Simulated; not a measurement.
# Which axis? Three views of CaZnF₄

CaZnF₄ (space group I4₁/a, No. 88), with a = 5.155 Å and c = 10.740 Å. Cell and atoms were relaxed with LDA.

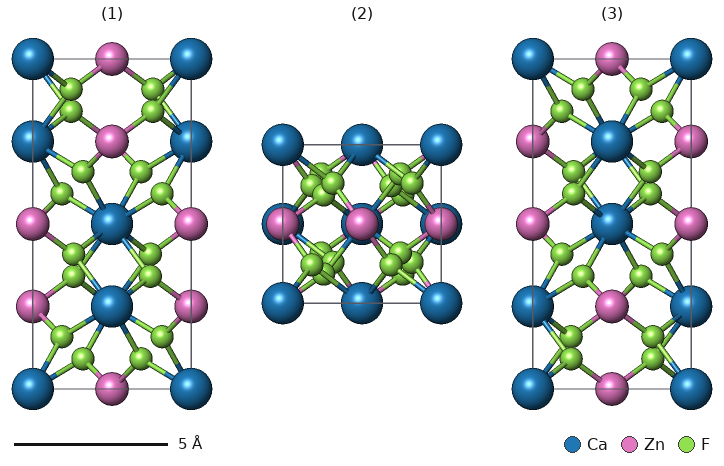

## Questions

1. Which panel looks down c?

## Answers

1. Panel (2). Down c the outline of a tetragonal cell is a square, 5.15 Å on a side. The other two show rectangles of 5.15 by 10.74 Å.

Atoms that lie behind one another merge in such a view: the 39 balls drawn show at 31 places down a, 31 places down b and 25 places down c.

Cost of the run (cell relaxation, LDA, CaZnF4, 12 atoms, k-mesh 8×8×8, cutoff 420 eV): 87 s of wall time on 4 threads of Arm Neoverse V1, shared host.
